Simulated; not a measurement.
# Zone-centre vibrations of CH₄

CH₄ in the cubic space group I4̄3m, a = 4.219 Å. The modes were computed with LDA by linear response. Each line is drawn with a width of 6 cm⁻¹, chosen for the plot; the lines are those of transverse modes, and the longitudinal ones of polar modes lie higher.

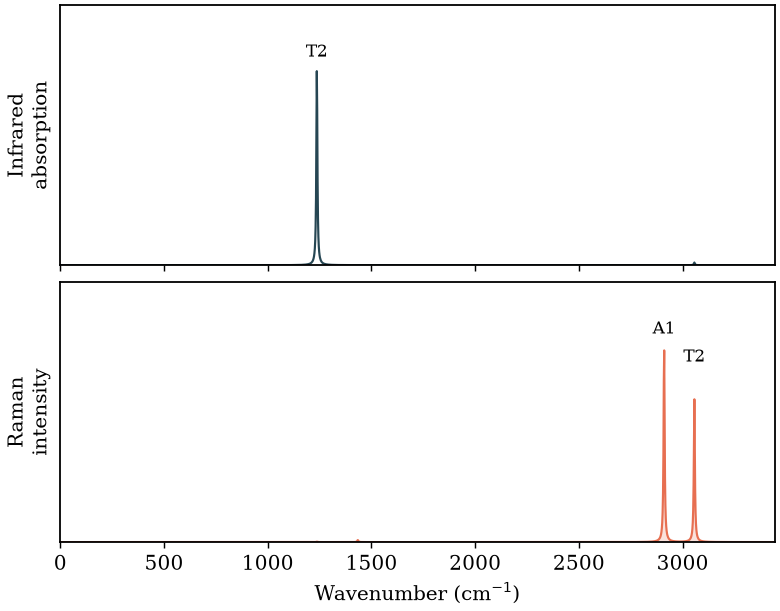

Of the 15 modes at the zone centre three are acoustic. The other 12 lie at five frequencies. The strongest infrared line is the T2 one at 1236.8 cm⁻¹. The strongest Raman line is the A1 one at 2910.7 cm⁻¹. The crystal lacks a centre of inversion, which lets a mode appear in both spectra: 3056 cm⁻¹. The mode at 219 cm⁻¹ has next to no strength in either spectrum. The vibrations raise the dielectric constant from 2.23 (electrons alone) to 2.26.

Whether CH₄ takes this structure at room conditions isn't tested here.

Cost of the run (DFPT phonons and Raman tensors, LDA, H4C, 5 atoms, k-mesh 8×8×8, cutoff 1006.8 eV): 34 s of wall time on 4 threads of Arm Neoverse V2, shared host.
